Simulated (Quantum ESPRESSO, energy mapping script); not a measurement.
# MnPt: energy mapping under PBE, QE, GBRV (isotropic strain to volume × 0.94)

Wanted: the magnetic order of MnPt, its couplings and an estimate of its ordering temperature, by PBE, QE, GBRV.

Program: Quantum ESPRESSO 7.5. Level of theory: PBE; plane waves, collinear spin, no spin–orbit coupling. Results are calculated unless marked as measured.

### 1. Starting point

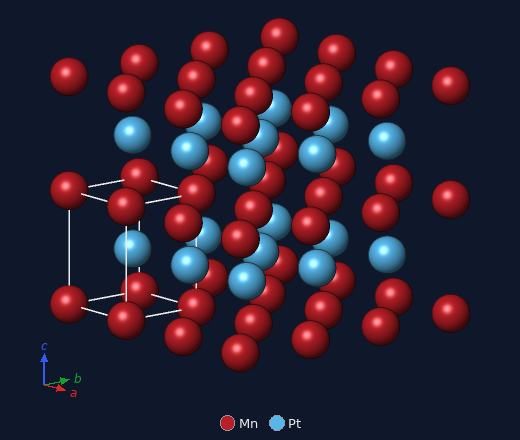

The cell as given, from a free direction (manganese red, platinum blue). 3×3×2 cells are drawn. Some periodic images of atoms are drawn too.

This cell differs from the given one by: isotropic strain to volume × 0.94. Atoms follow the cell and are not relaxed.

A plain semilocal functional is the cheapest rung. It tends to spread open shells too far. These runs use Quantum ESPRESSO.

### 2. Run 1 (parallel; cell A, 4 atoms)

Each cell gets its own parallel run on the same mesh, so that most of the mesh error cancels in the differences.

The potential files are GBRV's for PBE; pw.x takes the functional from them.

pw.in

```
&control
  calculation = 'scf'
  prefix = 'pw'
  outdir = './tmp/'
  pseudo_dir = './pseudo/'
  verbosity = 'low'
/
&system
  ibrav = 0
  nat = 4
  ntyp = 2
  ecutwfc = 45
  ecutrho = 360
  nbnd = 52
  occupations = 'smearing'
  smearing = 'fd'
  degauss = 0.00734986
  nspin = 2
  starting_magnetization(1) = 0.2333
/
&electrons
  conv_thr = 1.0e-08
  electron_maxstep = 120
  mixing_beta = 0.3
  mixing_mode = 'plain'
/
ATOMIC_SPECIES
  Mn 54.9380 Mn.upf
  Pt 195.0840 Pt.upf
CELL_PARAMETERS angstrom
  -2.77222869 0.00000000 0.00000000
  0.00000000 2.77222869 3.58528516
  0.00000000 2.77222869 -3.58528516
ATOMIC_POSITIONS crystal
  Mn 0.00000000 0.00000000 0.00000000
  Mn 0.00000000 0.50000000 0.50000000
  Pt 0.50000000 0.50000000 0.00000000
  Pt 0.50000000 0.00000000 0.50000000
K_POINTS automatic
  12 8 8 0 0 0
```

Command:

```bash
$ OMP_NUM_THREADS=1 mpirun -n 8 pw.x -nk 8 -in pw.in > pw.out
```

Output:

```text
Program PWSCF v.7.5 starts
[...]
unit-cell volume          =     371.8848 (a.u.)^3
     number of atoms/cell      =            4
[...]
number of electrons       =        62.00
     number of Kohn-Sham states=           52
     kinetic-energy cutoff     =      45.0000  Ry
     charge density cutoff     =     360.0000  Ry
     scf convergence threshold =      1.0E-08
[...]
Exchange-correlation=  SLA  PW   PBX  PBC
[...]
atomic species   magnetization
[...]
8 Sym. Ops., with inversion, found
[...]
number of k points=   147  Fermi-Dirac smearing, width (Ry)=  0.0073
[...]
iteration #  1     ecut=    45.00 Ry     beta= 0.30
[...]
total energy              =    -843.24186523 Ry
     estimated scf accuracy    <       4.54249297 Ry
     total magnetization       =     4.65 Bohr mag/cell
     absolute magnetization    =     5.04 Bohr mag/cell
     iteration #  2     ecut=    45.00 Ry     beta= 0.30
[...]
total energy              =    -843.46242546 Ry
     estimated scf accuracy    <       1.72928071 Ry
     total magnetization       =     6.16 Bohr mag/cell
     absolute magnetization    =     6.22 Bohr mag/cell
     iteration #  3     ecut=    45.00 Ry     beta= 0.30
[...]
total energy              =    -843.67433907 Ry
     estimated scf accuracy    <       1.89420788 Ry
     total magnetization       =     5.48 Bohr mag/cell
     absolute magnetization    =     5.68 Bohr mag/cell
     iteration #  4     ecut=    45.00 Ry     beta= 0.30
[...]
total energy              =    -843.87790436 Ry
     estimated scf accuracy    <       0.03884580 Ry
     total magnetization       =     7.10 Bohr mag/cell
     absolute magnetization    =     7.19 Bohr mag/cell
     iteration #  5     ecut=    45.00 Ry     beta= 0.30
[...]
total energy              =    -843.88567778 Ry
     estimated scf accuracy    <       0.01171913 Ry
     total magnetization       =     7.15 Bohr mag/cell
     absolute magnetization    =     7.26 Bohr mag/cell
     iteration #  6     ecut=    45.00 Ry     beta= 0.30
[...]
total energy              =    -843.88982480 Ry
     estimated scf accuracy    <       0.00274298 Ry
     total magnetization       =     7.60 Bohr mag/cell
     absolute magnetization    =     7.76 Bohr mag/cell
     iteration #  7     ecut=    45.00 Ry     beta= 0.30
[...]
total energy              =    -843.89026191 Ry
     estimated scf accuracy    <       0.00257643 Ry
     total magnetization       =     7.69 Bohr mag/cell
     absolute magnetization    =     7.85 Bohr mag/cell
     iteration #  8     ecut=    45.00 Ry     beta= 0.30
[...]
total energy              =    -843.89072508 Ry
     estimated scf accuracy    <       0.00225556 Ry
     total magnetization       =     7.72 Bohr mag/cell
     absolute magnetization    =     7.89 Bohr mag/cell
     iteration #  9     ecut=    45.00 Ry     beta= 0.30
[...]
total energy              =    -843.89134277 Ry
     estimated scf accuracy    <       0.00025577 Ry
     total magnetization       =     7.88 Bohr mag/cell
     absolute magnetization    =     8.07 Bohr mag/cell
     iteration # 10     ecut=    45.00 Ry     beta= 0.30
[...]
total energy              =    -843.89138320 Ry
     estimated scf accuracy    <       0.00005771 Ry
     total magnetization       =     7.90 Bohr mag/cell
     absolute magnetization    =     8.09 Bohr mag/cell
     iteration # 11     ecut=    45.00 Ry     beta= 0.30
[...]
total energy              =    -843.89141004 Ry
     estimated scf accuracy    <       0.00000494 Ry
     total magnetization       =     7.93 Bohr mag/cell
     absolute magnetization    =     8.13 Bohr mag/cell
     iteration # 12     ecut=    45.00 Ry     beta= 0.30
[...]
total energy              =    -843.89140891 Ry
     estimated scf accuracy    <       0.00001011 Ry
     total magnetization       =     7.93 Bohr mag/cell
     absolute magnetization    =     8.12 Bohr mag/cell
     iteration # 13     ecut=    45.00 Ry     beta= 0.30
[...]
total energy              =    -843.89141273 Ry
     estimated scf accuracy    <       0.00000047 Ry
     total magnetization       =     7.94 Bohr mag/cell
     absolute magnetization    =     8.13 Bohr mag/cell
     iteration # 14     ecut=    45.00 Ry     beta= 0.30
[...]
total energy              =    -843.89141291 Ry
     estimated scf accuracy    <       0.00000005 Ry
     total magnetization       =     7.93 Bohr mag/cell
     absolute magnetization    =     8.13 Bohr mag/cell
     iteration # 15     ecut=    45.00 Ry     beta= 0.30
[...]
total energy              =    -843.89141297 Ry
     estimated scf accuracy    <       0.00000002 Ry
     total magnetization       =     7.93 Bohr mag/cell
     absolute magnetization    =     8.12 Bohr mag/cell
     iteration # 16     ecut=    45.00 Ry     beta= 0.30
[...]
Magnetic moment per site  (integrated on atomic sphere of radius R)
     atom   1 (R=0.395)  charge= 13.5942  magn=  3.5294
     atom   2 (R=0.395)  charge= 13.5942  magn=  3.5294
     atom   3 (R=0.395)  charge= 13.7597  magn=  0.3570
     atom   4 (R=0.395)  charge= 13.7597  magn=  0.3570
     End of self-consistent calculation
     Number of k-points >= 100: set verbosity='high' to print the bands.
     the Fermi energy is    20.4809 ev
!    total energy              =    -843.89141300 Ry
     estimated scf accuracy    <          4.9E-10 Ry
     smearing contrib. (-TS)   =      -0.00824720 Ry
     internal energy E=F+TS    =    -843.88316580 Ry
     The total energy is F=E-TS. E is the sum of the following terms:
     one-electron contribution =    -219.14691178 Ry
     hartree contribution      =     155.67075198 Ry
     xc contribution           =    -167.41450554 Ry
     ewald contribution        =    -612.99250046 Ry
     total magnetization       =     7.93 Bohr mag/cell
     absolute magnetization    =     8.13 Bohr mag/cell
     convergence has been achieved in  16 iterations
=------------------------------------------------------------------------------=
   JOB DONE.
=------------------------------------------------------------------------------=
```

The job ended after 79 s (8 MPI ranks of Arm Neoverse V2, shared host; peak memory 1.1 GiB).

Spin moment in the sphere by atom:

```csv
atom,spin moment in the sphere (μB)
Mn1,3.53
Mn2,3.53
Pt3,0.36
Pt4,0.36
```

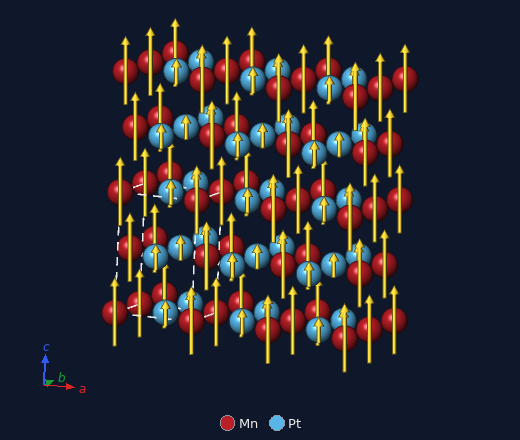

Spin moment in the sphere as arrows, the longest 3.53 μB. Up and down stand for the sign. Arrows give size and sign along the axis of quantisation, drawn up and down the page. Each arrow also spans its atom, so small moments look longer than they are. 3×2×2 cells are drawn. Some periodic images of atoms are drawn too.

The run ends ferromagnetic.

### 3. Compensated +− start in cell A (4 atoms)

This order reverses 2 of the 4 neighbours at 2.77 Å, 2 of the 2 neighbours at 3.58 Å and 4 of the 4 neighbours at 3.92 Å, counted for an average magnetic atom.

pw.in, as its differences from that of step 2:

```diff
@@ -10,6 +10,6 @@
   nat = 4
-  ntyp = 2
+  ntyp = 3
   ecutwfc = 45
   ecutrho = 360
-  nbnd = 52
+  nbnd = 49
   occupations = 'smearing'
@@ -19,2 +19,3 @@
   starting_magnetization(1) = 0.2333
+  starting_magnetization(2) = -0.2333
 /
@@ -27,3 +28,4 @@
 ATOMIC_SPECIES
-  Mn 54.9380 Mn.upf
+  Mn1 54.9380 Mn.upf
+  Mn2 54.9380 Mn.upf
   Pt 195.0840 Pt.upf
@@ -34,4 +36,4 @@
 ATOMIC_POSITIONS crystal
-  Mn 0.00000000 0.00000000 0.00000000
-  Mn 0.00000000 0.50000000 0.50000000
+  Mn1 0.00000000 0.00000000 0.00000000
+  Mn2 0.00000000 0.50000000 0.50000000
   Pt 0.50000000 0.50000000 0.00000000
```

Output:

```text
[banner, memory and clock lines left out]
Program PWSCF v.7.5 starts
[...]
unit-cell volume          =     371.8848 (a.u.)^3
     number of atoms/cell      =            4
[...]
number of electrons       =        62.00
     number of Kohn-Sham states=           49
     kinetic-energy cutoff     =      45.0000  Ry
     charge density cutoff     =     360.0000  Ry
     scf convergence threshold =      1.0E-08
[...]
Exchange-correlation=  SLA  PW   PBX  PBC
[...]
atomic species   magnetization
[...]
8 Sym. Ops., with inversion, found
[...]
number of k points=   147  Fermi-Dirac smearing, width (Ry)=  0.0073
[...]
iteration #  1     ecut=    45.00 Ry     beta= 0.30
[...]
total energy              =    -843.28092230 Ry
     estimated scf accuracy    <       4.48362283 Ry
     total magnetization       =    -0.00 Bohr mag/cell
     absolute magnetization    =     5.16 Bohr mag/cell
     iteration #  2     ecut=    45.00 Ry     beta= 0.30
[...]
total energy              =    -843.49380213 Ry
     estimated scf accuracy    <       1.64291763 Ry
     total magnetization       =    -0.00 Bohr mag/cell
     absolute magnetization    =     6.21 Bohr mag/cell
     iteration #  3     ecut=    45.00 Ry     beta= 0.30
[...]
total energy              =    -843.68279095 Ry
     estimated scf accuracy    <       1.94904317 Ry
     total magnetization       =    -0.00 Bohr mag/cell
     absolute magnetization    =     5.61 Bohr mag/cell
[...]
total energy              =    -843.90147017 Ry
[...]
iteration # 13     ecut=    45.00 Ry     beta= 0.30
[...]
total energy              =    -843.90147047 Ry
     estimated scf accuracy    <       0.00000005 Ry
     total magnetization       =     0.00 Bohr mag/cell
     absolute magnetization    =     7.43 Bohr mag/cell
     iteration # 14     ecut=    45.00 Ry     beta= 0.30
[...]
Magnetic moment per site  (integrated on atomic sphere of radius R)
     atom   1 (R=0.395)  charge= 13.5899  magn=  3.4883
     atom   2 (R=0.395)  charge= 13.5898  magn= -3.4883
     atom   3 (R=0.395)  charge= 13.7577  magn=  0.0000
     atom   4 (R=0.395)  charge= 13.7577  magn=  0.0000
     End of self-consistent calculation
     Number of k-points >= 100: set verbosity='high' to print the bands.
     the Fermi energy is    20.6632 ev
!    total energy              =    -843.90147051 Ry
     estimated scf accuracy    <          3.1E-09 Ry
     smearing contrib. (-TS)   =      -0.00782607 Ry
     internal energy E=F+TS    =    -843.89364444 Ry
     The total energy is F=E-TS. E is the sum of the following terms:
     one-electron contribution =    -219.00123688 Ry
     hartree contribution      =     155.46137234 Ry
     xc contribution           =    -167.36127944 Ry
     ewald contribution        =    -612.99250046 Ry
     total magnetization       =     0.00 Bohr mag/cell
     absolute magnetization    =     7.43 Bohr mag/cell
     convergence has been achieved in  14 iterations
```

Run time: 66 s. Hardware: 8 MPI ranks; peak memory 1.1 GiB.

Spin moment in the sphere by atom:

```csv
atom,spin moment in the sphere (μB)
Mn1,3.49
Mn2,-3.49
Pt3,0.00
Pt4,0.00
```

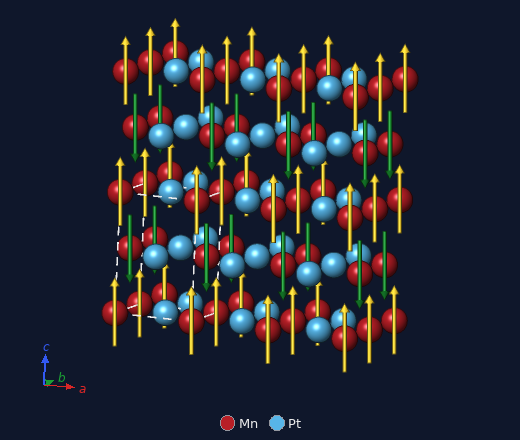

Spin moment in the sphere as arrows, the longest 3.49 μB. Up and down stand for the sign. Arrows give size and sign along the axis of quantisation, drawn up and down the page. The two directions have two colours. 3×2×2 cells are drawn. Some periodic images of atoms are drawn too.

The run ends antiferromagnetic, 69.85 meV a magnetic atom below the parallel order of its cell (energies taken at zero occupation width, not the printed F).

### 4. Run 3 (parallel; cell B, 4 atoms)

A new cell needs its own zero of energy.

This run holds the same structure in another cell (b 4.532 → 2.772 Å, c 4.532 → 7.171 Å, α 104.6 → 90.0°).

pw.in

```
&control
  calculation = 'scf'
  prefix = 'pw'
  outdir = './tmp/'
  pseudo_dir = './pseudo/'
  verbosity = 'low'
/
&system
  ibrav = 0
  nat = 4
  ntyp = 2
  ecutwfc = 45
  ecutrho = 360
  nbnd = 52
  occupations = 'smearing'
  smearing = 'fd'
  degauss = 0.00734986
  nspin = 2
  starting_magnetization(1) = 0.2333
/
&electrons
  conv_thr = 1.0e-08
  electron_maxstep = 120
  mixing_beta = 0.3
  mixing_mode = 'plain'
/
ATOMIC_SPECIES
  Mn 54.9380 Mn.upf
  Pt 195.0840 Pt.upf
CELL_PARAMETERS angstrom
  2.77222869 0.00000000 0.00000000
  0.00000000 2.77222869 0.00000000
  0.00000000 0.00000000 7.17057032
ATOMIC_POSITIONS crystal
  Mn 0.00000000 0.00000000 0.00000000
  Mn 0.00000000 0.00000000 0.50000000
  Pt 0.50000000 0.50000000 0.25000000
  Pt 0.50000000 0.50000000 0.75000000
K_POINTS automatic
  12 12 5 0 0 0
```

Output:

```text
[banner, memory and clock lines left out]
Program PWSCF v.7.5 starts
[...]
unit-cell volume          =     371.8848 (a.u.)^3
     number of atoms/cell      =            4
[...]
number of electrons       =        62.00
     number of Kohn-Sham states=           52
     kinetic-energy cutoff     =      45.0000  Ry
     charge density cutoff     =     360.0000  Ry
[...]
internal energy E=F+TS    =    -843.88338493 Ry
     The total energy is F=E-TS. E is the sum of the following terms:
     one-electron contribution =    -219.14660279 Ry
     hartree contribution      =     155.67543672 Ry
     xc contribution           =    -167.41971840 Ry
     ewald contribution        =    -612.99250046 Ry
     total magnetization       =     7.98 Bohr mag/cell
     absolute magnetization    =     8.17 Bohr mag/cell
     convergence has been achieved in  16 iterations
[key lines of the parts left out:]
!    total energy              =    -843.89151240 Ry
the Fermi energy is    20.4784 ev
```

Wall time 44 s (8 MPI ranks); peak memory 0.95 GiB; 5.8 min of CPU time.

The run ends ferromagnetic. For each magnetic atom its energy differs from the parallel run of the first cell by -1.08 meV, an error that one common reference would have brought in.

### 5. Order 4: compensated +−, cell B of 4 atoms

This order reverses 0 of the 4 neighbours at 2.77 Å, 2 of the 2 neighbours at 3.58 Å and 0 of the 4 neighbours at 3.92 Å, counted for an average magnetic atom.

pw.in, as its differences from that of step 4:

```diff
@@ -10,6 +10,6 @@
   nat = 4
-  ntyp = 2
+  ntyp = 3
   ecutwfc = 45
   ecutrho = 360
-  nbnd = 52
+  nbnd = 49
   occupations = 'smearing'
@@ -19,2 +19,3 @@
   starting_magnetization(1) = 0.2333
+  starting_magnetization(2) = -0.2333
 /
@@ -27,3 +28,4 @@
 ATOMIC_SPECIES
-  Mn 54.9380 Mn.upf
+  Mn1 54.9380 Mn.upf
+  Mn2 54.9380 Mn.upf
   Pt 195.0840 Pt.upf
@@ -34,4 +36,4 @@
 ATOMIC_POSITIONS crystal
-  Mn 0.00000000 0.00000000 0.00000000
-  Mn 0.00000000 0.00000000 0.50000000
+  Mn1 0.00000000 0.00000000 0.00000000
+  Mn2 0.00000000 0.00000000 0.50000000
   Pt 0.50000000 0.50000000 0.25000000
```

Output:

```text
[banner, memory and clock lines left out]
Program PWSCF v.7.5 starts
[...]
unit-cell volume          =     371.8848 (a.u.)^3
     number of atoms/cell      =            4
[...]
number of electrons       =        62.00
     number of Kohn-Sham states=           49
     kinetic-energy cutoff     =      45.0000  Ry
     charge density cutoff     =     360.0000  Ry
[...]
internal energy E=F+TS    =    -843.89500522 Ry
     The total energy is F=E-TS. E is the sum of the following terms:
     one-electron contribution =    -219.16597475 Ry
     hartree contribution      =     155.67928012 Ry
     xc contribution           =    -167.41581013 Ry
     ewald contribution        =    -612.99250046 Ry
     total magnetization       =    -0.00 Bohr mag/cell
     absolute magnetization    =     7.75 Bohr mag/cell
     convergence has been achieved in  15 iterations
[key lines of the parts left out:]
!    total energy              =    -843.90212004 Ry
the Fermi energy is    20.5632 ev
```

Elapsed: 39 s, on 8 MPI ranks; peak memory 0.95 GiB; 5.2 min of CPU time.

The run ends antiferromagnetic, 75.61 meV a magnetic atom below the parallel order of its cell (energies taken at zero occupation width, not the printed F).

### 6. Order 5: parallel, cell C of 4 atoms

The parallel order again, as the reference for this cell.

This run holds the same structure in another cell (a 2.772 → 3.585 Å, b 2.772 → 3.921 Å, c 7.171 → 3.921 Å).

pw.in

```
&control
  calculation = 'scf'
  prefix = 'pw'
  outdir = './tmp/'
  pseudo_dir = './pseudo/'
  verbosity = 'low'
/
&system
  ibrav = 0
  nat = 4
  ntyp = 2
  ecutwfc = 45
  ecutrho = 360
  nbnd = 52
  occupations = 'smearing'
  smearing = 'fd'
  degauss = 0.00734986
  nspin = 2
  starting_magnetization(1) = 0.2333
/
&electrons
  conv_thr = 1.0e-08
  electron_maxstep = 120
  mixing_beta = 0.3
  mixing_mode = 'plain'
/
ATOMIC_SPECIES
  Mn 54.9380 Mn.upf
  Pt 195.0840 Pt.upf
CELL_PARAMETERS angstrom
  0.00000000 0.00000000 -3.58528516
  2.77222869 2.77222869 0.00000000
  2.77222869 -2.77222869 0.00000000
ATOMIC_POSITIONS crystal
  Mn 0.00000000 0.00000000 0.00000000
  Mn 0.00000000 0.50000000 0.50000000
  Pt 0.50000000 0.50000000 0.00000000
  Pt 0.50000000 0.00000000 0.50000000
K_POINTS automatic
  9 8 8 0 0 0
```

Output:

```text
[banner, memory and clock lines left out]
Program PWSCF v.7.5 starts
[...]
unit-cell volume          =     371.8848 (a.u.)^3
     number of atoms/cell      =            4
[...]
number of electrons       =        62.00
     number of Kohn-Sham states=           52
     kinetic-energy cutoff     =      45.0000  Ry
     charge density cutoff     =     360.0000  Ry
[...]
internal energy E=F+TS    =    -843.88288106 Ry
     The total energy is F=E-TS. E is the sum of the following terms:
     one-electron contribution =    -219.15405599 Ry
     hartree contribution      =     155.67282687 Ry
     xc contribution           =    -167.40915148 Ry
     ewald contribution        =    -612.99250046 Ry
     total magnetization       =     7.88 Bohr mag/cell
     absolute magnetization    =     8.08 Bohr mag/cell
     convergence has been achieved in  15 iterations
[key lines of the parts left out:]
!    total energy              =    -843.89127771 Ry
the Fermi energy is    20.4914 ev
```

Elapsed: 32 s, on 8 MPI ranks; peak memory 0.94 GiB; 4.3 min of CPU time.

The run ends ferromagnetic. For each magnetic atom its energy differs from the parallel run of the first cell by 1.43 meV, an error that one common reference would have brought in.

(Continued in part 2 of 2.)

[Logs and program files are shortened in this print: banners, set-up blocks, solver, clock and traceback lines can be left out without a mark of their own.]

[Logs are printed without paths, hosts, clocks, repeated set-up lines and the standing remarks that a program may print on its own settings, such as how far it seeks lower states.]

[Hosts, paths, dates, database ids (printed as entryN), source tags and the programs' standing remarks are cut or masked in the printed files.]

[Where a cell is said to come from a database of computed structures, the database is the Materials Project.]
